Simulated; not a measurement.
**CH (doublet): wave-function methods side by side, 6-31G***

Aim: climb from Hartree-Fock through coupled cluster and multireference methods for CH (doublet) at one geometry and basis, and see what each rung misses.

The runs use an electronic-structure code, Gaussian basis; 6-31G*, core rule «outside noble gas», up to 1 orbitals frozen.

To be run: UHF; CCSD(T) on ROHF; CCSD(T) on UHF; BCCD(T) on ROHF; CISD; CCSDT(Q) on ROHF; CCSDT(Q) on UHF; CISDTQ; CCSDTQ on ROHF; CCSDTQ on UHF; CASSCF and MRCISD+Q, 5 electrons in 5 orbitals; CASSCF and NEVPT2, 5 electrons in 5 orbitals; Full CI.

11 further runs of the same task are left out: 1 that didn't finish, 10 set aside as unsound or not needed.

**1. The geometry**

The geometry is an MP2(full)/6-31G* stationary point (not a proven minimum).

2 atoms, charge 0, spin multiplicity 2.

Atoms are counted from 1 here; the program's logs count them from 0.

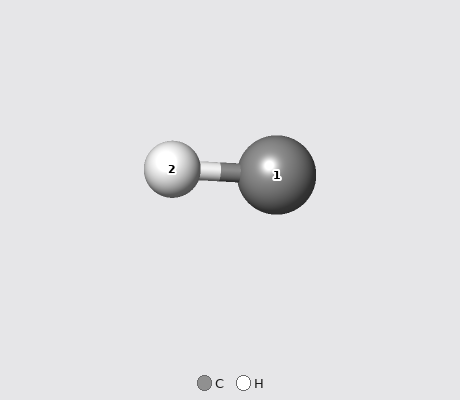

The structure; carbon grey, hydrogen white; atoms are numbered from 1 in the order of the file.

In the tables R marks a restricted open-shell determinant and U an unrestricted one; 'valence' is the active space of 5 electrons in 5 orbitals; energies count from the table's Hartree-Fock row.

**2. UHF**

in.yaml reads:

```yaml
crystal:
  periodic: [false, false, false]
  atoms:
    - {symbol: C, position_ang: [0.000000, 0.000000, 0.000000]}
    - {symbol: H, position_ang: [0.000000, 0.000000, 1.120520]}
basis:
  gaussian: {orbitals: "6-31G*"}
magnetization: {spin_polarized: true, initial_magnetization: 1}
hamiltonian: {xc: hf}
output: {orbitals: {seedname: orbitals}}
```

Command:

```console
> dft run in.yaml --threads 1 --pin off --events-out ev --progress --plain --max-ram 2816MiB --backend cpu
```

What it wrote:

```text
Functional definition: HF
  name "HF"
  cite "Fock, Z. Phys. 61, 126 (1930) doi:10.1007/BF01340294"
  parent pbe
  exchange = exact_x
  correlation = 0
175 factors; integrals over basis functions are off by at most 9.4e-4 eV
mean field evaluation 1: about -1040.8707 eV, gradient 7.1e0 eV
mean field evaluation 2: about -1040.8710 eV, gradient 7.1e0 eV
mean field evaluation 4: about -1041.2370 eV, gradient 4.8e-1 eV
mean field evaluation 8: about -1041.2395 eV, gradient 6.8e-4 eV
mean field evaluation 16: about -1041.3240 eV, gradient 1.8e-2 eV
mean field evaluation 32: about -1041.1680 eV, gradient 1.2e0 eV
mean field -1041.32402000 eV, -38.2679519003 hartree, gradient 1.6e-5 eV, S^2 1.077876; 2 other end points of the search recorded, 0 dependent functions left out
reference -1041.32402000 eV, -38.2679519003 hartree; 4, 3 occupied and 13, 14 virtual orbitals, 175 factors
Total energy: -1041.32402000 eV, -38.2679519003 hartree
```

It took 0.09 s on 1 thread of AMD EPYC 7R13, shared host.

From the report: ⟨S²⟩ of the determinant 1.078 (pure doublet: 0.75).

**3. CCSD(T) on ROHF**

in.yaml reads:

```yaml
crystal:
  periodic: [false, false, false]
  atoms:
    - {symbol: C, position_ang: [0.000000, 0.000000, 0.000000]}
    - {symbol: H, position_ang: [0.000000, 0.000000, 1.120520]}
basis:
  gaussian: {orbitals: "6-31G*"}
magnetization: {spin_polarized: false, initial_magnetization: 1}
correlation: {method: ccsd_t, electrons: outside_noble_gas}
```

Same command.

What it wrote, cut to the lines that bear on the results:

```text
Functional definition: HF
  name "HF"
  cite "Fock, Z. Phys. 61, 126 (1930) doi:10.1007/BF01340294"
  parent pbe
[...]
175 factors; integrals over basis functions are off by at most 9.4e-4 eV
[...]
mean field -1041.14252287 eV, -38.2612820036 hartree, gradient 1.3e-6 eV, S^2 0.750000; 2 other end points of the search recorded, 0 dependent functions left out
[...]
1 core orbitals not correlated: weight in the atoms' cores, before any rotation towards them, 1.000 or more for the frozen orbitals, at most 0.000 for the correlated occupied ones
reference -1041.14252287 eV, -38.2612820036 hartree; 3, 2 occupied and 13, 14 virtual orbitals, 175 factors
second order -2.04184222 eV of doubles, -0.06515161 eV of singles
cycle   1  -2.52947654 eV  change   -4.2e-1 eV  update   4.9e-2
[...]
cycle  10  -2.74545986 eV  change    3.3e-6 eV  update   1.3e-6
perturbative correction -0.04755344 eV, -0.0017475566 hartree
Total energy: -1043.93553616 eV, -38.3639233489 hartree
```

It took 0.24 s on 1 thread of AMD EPYC 7R13, shared host.

From the report: correlation -2.7930 eV; T1 0.015; largest double amplitude 0.10.

**4. CCSD(T) on UHF**

in.yaml, as its differences from that of step 3:

```diff
@@ -7,3 +7,3 @@
   gaussian: {orbitals: "6-31G*"}
-magnetization: {spin_polarized: false, initial_magnetization: 1}
+magnetization: {spin_polarized: true, initial_magnetization: 1}
 correlation: {method: ccsd_t, electrons: outside_noble_gas}
```

Launched as before.

What it wrote, cut to the lines that bear on the results:

```text
Functional definition: HF
  name "HF"
  cite "Fock, Z. Phys. 61, 126 (1930) doi:10.1007/BF01340294"
  parent pbe
[...]
175 factors; integrals over basis functions are off by at most 9.4e-4 eV
[...]
mean field -1041.32402000 eV, -38.2679519003 hartree, gradient 2.8e-6 eV, S^2 1.077875; 8 other end points of the search recorded, 0 dependent functions left out
determinant -1041.32402000 eV, -38.2679519003 hartree, with singles and doubles -1043.83487899 eV, -38.3602242663 hartree
determinant -1039.40364825 eV, -38.1973795402 hartree, with singles and doubles -1042.52266435 eV, -38.3120012677 hartree
determinant -1039.25621289 eV, -38.1919613906 hartree, with singles and doubles -1042.35640018 eV, -38.3058911720 hartree
determinant -1041.23952280 eV, -38.2648466854 hartree, with singles and doubles -1043.88920897 eV, -38.3622208562 hartree
1 core orbitals not correlated: weight in the atoms' cores, before any rotation towards them, 1.000 or more for the frozen orbitals, at most 0.000 for the correlated occupied ones
reference -1041.32402000 eV, -38.2679519003 hartree; 3, 2 occupied and 13, 14 virtual orbitals, 175 factors
second order -1.83404596 eV of doubles, -0.00000000 eV of singles
cycle   1  -2.51455968 eV  change   -3.7e-3 eV  update   6.3e-3
[...]
cycle  13  -2.55698202 eV  change    2.0e-6 eV  update   3.7e-6
perturbative correction -0.04785677 eV, -0.0017587040 hartree
Total energy: -1043.92885880 eV, -38.3636779606 hartree
```

Run time: 0.39 s. Hardware: 1 thread of AMD EPYC 7R13, shared host.

From the report: ⟨S²⟩ of the determinant 1.078 (pure doublet: 0.75); correlation -2.6048 eV; T1 0.106; largest double amplitude 0.11.

**5. BCCD(T) on ROHF**

in.yaml reads:

```yaml
crystal:
  periodic: [false, false, false]
  atoms:
    - {symbol: C, position_ang: [0.000000, 0.000000, 0.000000]}
    - {symbol: H, position_ang: [0.000000, 0.000000, 1.120520]}
basis:
  gaussian: {orbitals: "6-31G*"}
magnetization: {spin_polarized: false, initial_magnetization: 1}
correlation: {method: bccd_t, electrons: outside_noble_gas}
```

Same command.

What it wrote, cut to the lines that bear on the results:

```text
Functional definition: HF
  name "HF"
  cite "Fock, Z. Phys. 61, 126 (1930) doi:10.1007/BF01340294"
  parent pbe
[...]
175 factors; integrals over basis functions are off by at most 9.4e-4 eV
[...]
mean field -1041.14252287 eV, -38.2612820036 hartree, gradient 1.3e-6 eV, S^2 0.750000; 2 other end points of the search recorded, 0 dependent functions left out
[...]
1 core orbitals not correlated: weight in the atoms' cores, before any rotation towards them, 1.000 or more for the frozen orbitals, at most 0.000 for the correlated occupied ones
reference -1041.14252287 eV, -38.2612820036 hartree; 3, 2 occupied and 13, 14 virtual orbitals, 175 factors
second order -2.04184222 eV of doubles, -0.06515161 eV of singles
cycle   1  -2.53501553 eV  change   -4.3e-1 eV  update   4.9e-2
[...]
cycle  10  -2.74464638 eV  change   -1.6e-6 eV  update   2.0e-6
perturbative correction -0.04806962 eV, -0.0017665260 hartree
Total energy: -1043.93523887 eV, -38.3639124236 hartree
```

Wall time 0.34 s (1 thread of AMD EPYC 7R13, shared host).

From the report: correlation -2.7927 eV; largest double amplitude 0.10.

**6. CISD**

in.yaml, as its differences from that of step 5:

```diff
@@ -8,2 +8,2 @@
 magnetization: {spin_polarized: false, initial_magnetization: 1}
-correlation: {method: bccd_t, electrons: outside_noble_gas}
+correlation: {active_space: {ras: {orbitals: [2, 1, 13], electrons: 5, max_holes: 2, max_particles: 2}, fixed_orbitals: true}}
```

The command is unchanged.

What it wrote:

```text
Functional definition: HF
  name "HF"
  cite "Fock, Z. Phys. 61, 126 (1930) doi:10.1007/BF01340294"
  parent pbe
  exchange = exact_x
  correlation = 0
175 factors; integrals over basis functions are off by at most 9.4e-4 eV
mean field evaluation 1: about -1040.8154 eV, gradient 8.1e0 eV
mean field evaluation 2: about -1040.8155 eV, gradient 8.1e0 eV
mean field evaluation 4: about -1041.1409 eV, gradient 5.4e-1 eV
mean field evaluation 8: about -1041.1425 eV, gradient 1.2e-4 eV
mean field evaluation 16: about -1041.1425 eV, gradient 2.4e-6 eV
mean field -1041.14252287 eV, -38.2612820036 hartree, gradient 1.3e-6 eV, S^2 0.750000; 2 other end points of the search recorded, 0 dependent functions left out
reference -1041.14252287 eV, -38.2612820036 hartree; 4, 3 occupied and 13, 14 virtual orbitals, 175 factors
state -1043.82966903 eV, -38.3600328037 hartree
Total energy: -1043.82966903 eV, -38.3600328037 hartree
```

Wall time 0.15 s (1 thread of AMD EPYC 7R13, shared host).

From the report: 622 determinants.

**7. CCSDT(Q) on ROHF**

in.yaml, as its differences from that of step 6:

```diff
@@ -8,2 +8,2 @@
 magnetization: {spin_polarized: false, initial_magnetization: 1}
-correlation: {active_space: {ras: {orbitals: [2, 1, 13], electrons: 5, max_holes: 2, max_particles: 2}, fixed_orbitals: true}}
+correlation: {method: ccsdt_q, electrons: outside_noble_gas}
```

The command is unchanged.

What it wrote, cut to the lines that bear on the results:

```text
Functional definition: HF
  name "HF"
  cite "Fock, Z. Phys. 61, 126 (1930) doi:10.1007/BF01340294"
  parent pbe
[...]
276 factors; integrals over basis functions are off by at most 4.5e-8 eV
[...]
mean field -1041.14251808 eV, -38.2612818276 hartree, gradient 1.3e-6 eV, S^2 0.750000; 2 other end points of the search recorded, 0 dependent functions left out
[...]
1 core orbitals not correlated: weight in the atoms' cores, before any rotation towards them, 1.000 or more for the frozen orbitals, at most 0.000 for the correlated occupied ones
reference -1041.14251808 eV, -38.2612818276 hartree; 3, 2 occupied and 13, 14 virtual orbitals, 276 factors
second order -2.04186314 eV of doubles, -0.06515160 eV of singles
cycle   1  -2.52948582 eV  change   -4.2e-1 eV  update   5.1e-2
[...]
cycle  14  -2.80518656 eV  change   -1.7e-7 eV  update   7.7e-8
perturbative correction -0.00100826 eV, -0.0000370530 hartree
Total energy: -1043.94871290 eV, -38.3644075854 hartree
```

It took 1.2 s on 1 thread of AMD EPYC 7R13, shared host.

From the report: correlation -2.8062 eV; T1 0.015; largest double amplitude 0.11.

**8. CCSDT(Q) on UHF**

in.yaml, as its differences from that of step 7:

```diff
@@ -7,3 +7,3 @@
   gaussian: {orbitals: "6-31G*"}
-magnetization: {spin_polarized: false, initial_magnetization: 1}
+magnetization: {spin_polarized: true, initial_magnetization: 1}
 correlation: {method: ccsdt_q, electrons: outside_noble_gas}
```

The command is unchanged.

What it wrote:

```text
Functional definition: HF
  name "HF"
  cite "Fock, Z. Phys. 61, 126 (1930) doi:10.1007/BF01340294"
  parent pbe
  exchange = exact_x
  correlation = 0
276 factors; integrals over basis functions are off by at most 4.5e-8 eV
mean field evaluation 1: about -1040.8707 eV, gradient 7.1e0 eV
mean field evaluation 2: about -1040.8710 eV, gradient 7.1e0 eV
mean field evaluation 4: about -1041.2370 eV, gradient 4.8e-1 eV
mean field evaluation 8: about -1041.2395 eV, gradient 6.8e-4 eV
mean field evaluation 16: about -1041.3240 eV, gradient 1.7e-2 eV
mean field evaluation 32: about -1041.2395 eV, gradient 3.4e-4 eV
mean field evaluation 64: about -1041.2410 eV, gradient 6.7e-4 eV
mean field evaluation 96: about -1041.3240 eV, gradient 1.4e-2 eV
mean field evaluation 128: about -1039.4036 eV, gradient 1.2e-3 eV
mean field evaluation 160: about -1039.8711 eV, gradient 2.5e0 eV
mean field evaluation 192: about -1039.4008 eV, gradient 3.6e-1 eV
mean field evaluation 224: about -1041.2273 eV, gradient 1.1e0 eV
mean field evaluation 256: about -1039.2552 eV, gradient 3.7e-1 eV
mean field -1041.32401590 eV, -38.2679517495 hartree, gradient 2.5e-6 eV, S^2 1.077877; 8 other end points of the search recorded, 0 dependent functions left out
determinant -1041.32401590 eV, -38.2679517495 hartree, with singles and doubles -1043.83488028 eV, -38.3602243137 hartree
determinant -1039.40364816 eV, -38.1973795370 hartree, with singles and doubles -1042.52265382 eV, -38.3120008808 hartree
determinant -1039.25621200 eV, -38.1919613578 hartree, with singles and doubles -1042.35639713 eV, -38.3058910600 hartree
determinant -1041.23951796 eV, -38.2648465076 hartree, with singles and doubles -1043.88921072 eV, -38.3622209205 hartree
1 core orbitals not correlated: weight in the atoms' cores, before any rotation towards them, 1.000 or more for the frozen orbitals, at most 0.000 for the correlated occupied ones
reference -1041.32401590 eV, -38.2679517495 hartree; 3, 2 occupied and 13, 14 virtual orbitals, 276 factors
second order -1.83406347 eV of doubles, -0.00000000 eV of singles
cycle   1  -2.21354588 eV  change   -3.8e-1 eV  update   4.9e-2
cycle   2  -2.42966925 eV  change   -2.2e-1 eV  update   3.1e-2
cycle   3  -2.51093543 eV  change   -8.1e-2 eV  update   2.2e-2
cycle   4  -2.56294687 eV  change   -5.2e-2 eV  update   1.5e-2
cycle   5  -2.58785611 eV  change   -2.5e-2 eV  update   8.9e-3
cycle   6  -2.60043536 eV  change   -1.3e-2 eV  update   5.0e-3
cycle   7  -2.60113285 eV  change   -7.0e-4 eV  update   4.2e-3
cycle   8  -2.60311010 eV  change   -2.0e-3 eV  update   3.9e-3
cycle   9  -2.61512673 eV  change   -1.2e-2 eV  update   3.7e-3
cycle  10  -2.61759027 eV  change   -2.5e-3 eV  update   3.0e-3
cycle  11  -2.62511870 eV  change   -7.5e-3 eV  update   2.2e-3
cycle  12  -2.62181629 eV  change    3.3e-3 eV  update   1.4e-3
cycle  13  -2.62465644 eV  change   -2.8e-3 eV  update   5.9e-4
cycle  14  -2.62390218 eV  change    7.5e-4 eV  update   3.5e-4
cycle  15  -2.62399847 eV  change   -9.6e-5 eV  update   1.2e-4
cycle  16  -2.62394935 eV  change    4.9e-5 eV  update   6.0e-5
cycle  17  -2.62401898 eV  change   -7.0e-5 eV  update   2.9e-5
cycle  18  -2.62403501 eV  change   -1.6e-5 eV  update   1.6e-5
cycle  19  -2.62399647 eV  change    3.9e-5 eV  update   8.1e-6
cycle  20  -2.62399210 eV  change    4.4e-6 eV  update   3.2e-6
cycle  21  -2.62399358 eV  change   -1.5e-6 eV  update   1.3e-6
cycle  22  -2.62399472 eV  change   -1.1e-6 eV  update   7.2e-7
cycle  23  -2.62399522 eV  change   -5.0e-7 eV  update   5.0e-7
cycle  24  -2.62399548 eV  change   -2.6e-7 eV  update   4.1e-7
cycle  25  -2.62399566 eV  change   -1.8e-7 eV  update   3.5e-7
cycle  26  -2.62399618 eV  change   -5.2e-7 eV  update   3.2e-7
cycle  27  -2.62399621 eV  change   -3.5e-8 eV  update   2.6e-7
cycle  28  -2.62399649 eV  change   -2.8e-7 eV  update   2.1e-7
cycle  29  -2.62399677 eV  change   -2.8e-7 eV  update   1.7e-7
cycle  30  -2.62399710 eV  change   -3.3e-7 eV  update   1.3e-7
cycle  31  -2.62399743 eV  change   -3.4e-7 eV  update   8.7e-8
perturbative correction -0.00113638 eV, -0.0000417614 hartree
Total energy: -1043.94914972 eV, -38.3644236379 hartree
```

Run time: 1.5 s. Hardware: 1 thread of AMD EPYC 7R13, shared host.

From the report: ⟨S²⟩ of the determinant 1.078 (pure doublet: 0.75); correlation -2.6251 eV; T1 0.118; largest double amplitude 0.13.

**9. CISDTQ**

in.yaml reads:

```yaml
crystal:
  periodic: [false, false, false]
  atoms:
    - {symbol: C, position_ang: [0.000000, 0.000000, 0.000000]}
    - {symbol: H, position_ang: [0.000000, 0.000000, 1.120520]}
basis:
  gaussian: {orbitals: "6-31G*"}
magnetization: {spin_polarized: false, initial_magnetization: 1}
correlation: {active_space: {ras: {orbitals: [2, 1, 13], electrons: 5, max_holes: 4, max_particles: 4}, fixed_orbitals: true}}
```

The command is unchanged.

What it wrote:

```text
Functional definition: HF
  name "HF"
  cite "Fock, Z. Phys. 61, 126 (1930) doi:10.1007/BF01340294"
  parent pbe
  exchange = exact_x
  correlation = 0
175 factors; integrals over basis functions are off by at most 9.4e-4 eV
mean field evaluation 1: about -1040.8154 eV, gradient 8.1e0 eV
mean field evaluation 2: about -1040.8155 eV, gradient 8.1e0 eV
mean field evaluation 4: about -1041.1409 eV, gradient 5.4e-1 eV
mean field evaluation 8: about -1041.1425 eV, gradient 1.2e-4 eV
mean field evaluation 16: about -1041.1425 eV, gradient 2.4e-6 eV
mean field -1041.14252287 eV, -38.2612820036 hartree, gradient 1.3e-6 eV, S^2 0.750000; 2 other end points of the search recorded, 0 dependent functions left out
reference -1041.14252287 eV, -38.2612820036 hartree; 4, 3 occupied and 13, 14 virtual orbitals, 175 factors
state -1043.94790988 eV, -38.3643780747 hartree
Total energy: -1043.94790988 eV, -38.3643780747 hartree
```

Wall time 0.46 s (1 thread of AMD EPYC 7R13, shared host).

From the report: 11,308 determinants.

**10. CCSDTQ on ROHF**

in.yaml, as its differences from that of step 9:

```diff
@@ -8,2 +8,2 @@
 magnetization: {spin_polarized: false, initial_magnetization: 1}
-correlation: {active_space: {ras: {orbitals: [2, 1, 13], electrons: 5, max_holes: 4, max_particles: 4}, fixed_orbitals: true}}
+correlation: {method: ccsdtq, electrons: outside_noble_gas}
```

The command is unchanged.

What it wrote, cut to the lines that bear on the results:

```text
Functional definition: HF
  name "HF"
  cite "Fock, Z. Phys. 61, 126 (1930) doi:10.1007/BF01340294"
  parent pbe
[...]
276 factors; integrals over basis functions are off by at most 4.5e-8 eV
[...]
mean field -1041.14251808 eV, -38.2612818276 hartree, gradient 1.3e-6 eV, S^2 0.750000; 2 other end points of the search recorded, 0 dependent functions left out
[...]
1 core orbitals not correlated: weight in the atoms' cores, before any rotation towards them, 1.000 or more for the frozen orbitals, at most 0.000 for the correlated occupied ones
reference -1041.14251808 eV, -38.2612818276 hartree; 3, 2 occupied and 13, 14 virtual orbitals, 276 factors
second order -2.04186314 eV of doubles, -0.06515160 eV of singles
cycle   1  -2.52948582 eV  change   -4.2e-1 eV  update   5.1e-2
[...]
cycle  13  -2.80639651 eV  change   -7.7e-8 eV  update   4.4e-7
Total energy: -1043.94891459 eV, -38.3644149970 hartree
```

Run time: 4.1 s. Hardware: 1 thread of AMD EPYC 7R13, shared host.

From the report: correlation -2.8064 eV; T1 0.015; largest double amplitude 0.11.

**11. CCSDTQ on UHF**

in.yaml, as its differences from that of step 10:

```diff
@@ -7,3 +7,3 @@
   gaussian: {orbitals: "6-31G*"}
-magnetization: {spin_polarized: false, initial_magnetization: 1}
+magnetization: {spin_polarized: true, initial_magnetization: 1}
 correlation: {method: ccsdtq, electrons: outside_noble_gas}
```

Same command.

What it wrote, cut to the lines that bear on the results:

```text
Functional definition: HF
  name "HF"
  cite "Fock, Z. Phys. 61, 126 (1930) doi:10.1007/BF01340294"
  parent pbe
[...]
276 factors; integrals over basis functions are off by at most 4.5e-8 eV
[...]
mean field -1041.32401590 eV, -38.2679517495 hartree, gradient 2.5e-6 eV, S^2 1.077877; 8 other end points of the search recorded, 0 dependent functions left out
determinant -1041.32401590 eV, -38.2679517495 hartree, with singles and doubles -1043.83488028 eV, -38.3602243137 hartree
determinant -1039.40364816 eV, -38.1973795370 hartree, with singles and doubles -1042.52265382 eV, -38.3120008808 hartree
determinant -1039.25621200 eV, -38.1919613578 hartree, with singles and doubles -1042.35639713 eV, -38.3058910600 hartree
determinant -1041.23951796 eV, -38.2648465076 hartree, with singles and doubles -1043.88921072 eV, -38.3622209205 hartree
1 core orbitals not correlated: weight in the atoms' cores, before any rotation towards them, 1.000 or more for the frozen orbitals, at most 0.000 for the correlated occupied ones
reference -1041.32401590 eV, -38.2679517495 hartree; 3, 2 occupied and 13, 14 virtual orbitals, 276 factors
second order -1.83406347 eV of doubles, -0.00000000 eV of singles
cycle   1  -2.21354588 eV  change   -3.8e-1 eV  update   4.9e-2
[...]
cycle  28  -2.62521759 eV  change   -1.8e-7 eV  update   9.9e-8
Total energy: -1043.94923349 eV, -38.3644267165 hartree
```

It took 6.5 s on 1 thread of AMD EPYC 7R13, shared host.

From the report: ⟨S²⟩ of the determinant 1.078 (pure doublet: 0.75); correlation -2.6252 eV; T1 0.118; largest double amplitude 0.13.

**12. CASSCF and MRCISD+Q, 5 electrons in 5 orbitals**

in.yaml reads:

```yaml
crystal:
  periodic: [false, false, false]
  atoms:
    - {symbol: C, position_ang: [0.000000, 0.000000, 0.000000]}
    - {symbol: H, position_ang: [0.000000, 0.000000, 1.120520]}
basis:
  gaussian: {orbitals: "6-31G*"}
magnetization: {spin_polarized: false, initial_magnetization: 1}
correlation: {method: fic_mrcisd_q, electrons: outside_noble_gas, active_space: {window: {electrons: 5, orbitals: 5}, shells: [{species: C, l: s, shell: 2}, {species: C, l: p, shell: 2}, {species: H, l: s, shell: 1}]}}
```

Launched as before.

What it wrote, cut to the lines that bear on the results:

```text
Functional definition: HF
  name "HF"
  cite "Fock, Z. Phys. 61, 126 (1930) doi:10.1007/BF01340294"
  parent pbe
[...]
276 factors; integrals over basis functions are off by at most 4.5e-8 eV
[...]
mean field -1041.14251808 eV, -38.2612818276 hartree, gradient 1.3e-6 eV, S^2 0.750000; 2 other end points of the search recorded, 0 dependent functions left out
reference -1041.14251808 eV, -38.2612818276 hartree; 4, 3 occupied and 13, 14 virtual orbitals, 276 factors
state -1042.27972082 eV, -38.3030732577 hartree
contracted CI cycle   1: correlation 0.00000000 eV, 0.0000000000 hartree, residual 1.13e1 eV
contracted CI cycle   2: correlation -1.56327737 eV, -0.0574493837 hartree, residual 2.22e0 eV
contracted CI cycle   3: correlation -1.62400725 eV, -0.0596811657 hartree, residual 4.17e-1 eV
contracted CI cycle   4: correlation -1.62647394 eV, -0.0597718149 hartree, residual 1.00e-1 eV
contracted CI cycle   5: correlation -1.62660399 eV, -0.0597765940 hartree, residual 2.25e-2 eV
contracted CI cycle   6: correlation -1.62661082 eV, -0.0597768450 hartree, residual 5.23e-3 eV
contracted CI cycle   7: correlation -1.62661115 eV, -0.0597768572 hartree, residual 1.17e-3 eV
contracted CI cycle   8: correlation -1.62661117 eV, -0.0597768578 hartree, residual 2.49e-4 eV
state -1042.27972082 eV, -38.3030732577 hartree; corrected -1043.94483287 eV, -38.3642649968 hartree
Total energy: -1043.94483287 eV, -38.3642649968 hartree
Checks for a lower state left out: starts, orbital_swaps
```

It took 0.33 s on 1 thread of AMD EPYC 7R13, shared host.

From the report: 24 determinants; active occupations 1.98, 1.93, 1.00, 0.07, 0.02.

(Continued in part 2 of 2.)
